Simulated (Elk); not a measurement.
# MgS: which peaks come from the k-mesh?

Niningerite (MgS), cubic, space group Fm3̄m (No. 225), with a = 5.203 Å. Two runs with PBEsol in Elk differ in the mesh of k-points alone. The plot shows ε₂, with Lorentzian lines of 0.20 eV full width.

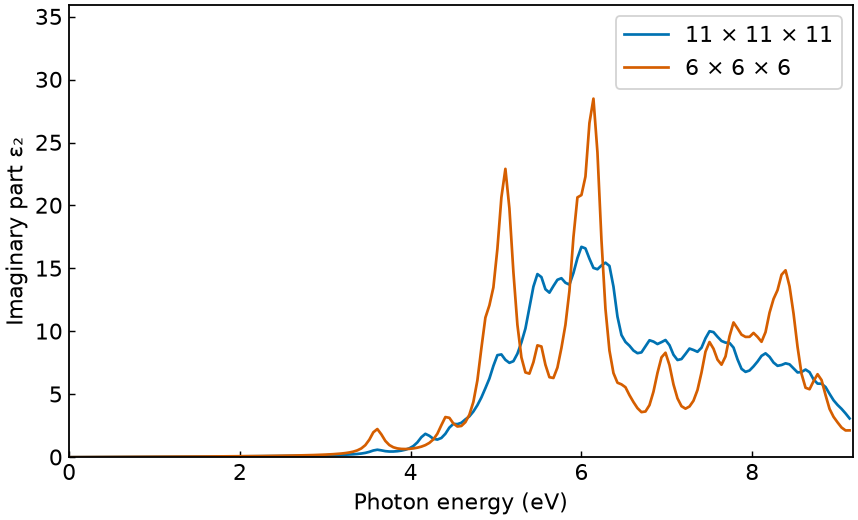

The two curves differ by up to 53 % of the tallest peak. The coarse mesh has peaks at 5.1, 6.1 and 8.4 eV where the fine one gives less than two thirds of the height. With few points each transition shows as a line of its own, so such peaks belong largely to the sampling, not to the crystal. The finer curve still shows ripples too, so it isn't settled either. The dielectric constant ε∞ is less sensitive: 6.10 on the coarse mesh and 5.87 on the fine one.

Unless a measurement is named, the values are calculated.

Wall times in the study that this comes from, which may hold more runs than are used here (Elk, PBEsol, LAPW, MgS, 2 atoms), all on 4 threads of Arm Neoverse V2, shared host:

| run | k-mesh | wall time |
| --- | --- | --- |
| SCF | 11×11×11 | 5.9 s |
| independent-particle spectrum | 11×11×11 | 0.9 s |
| SCF | 6×6×6 | 2.4 s |
| independent-particle spectrum | 6×6×6 | 0.24 s |

Each time is that of one step. Some steps read the files of earlier runs, which need not all be listed here.
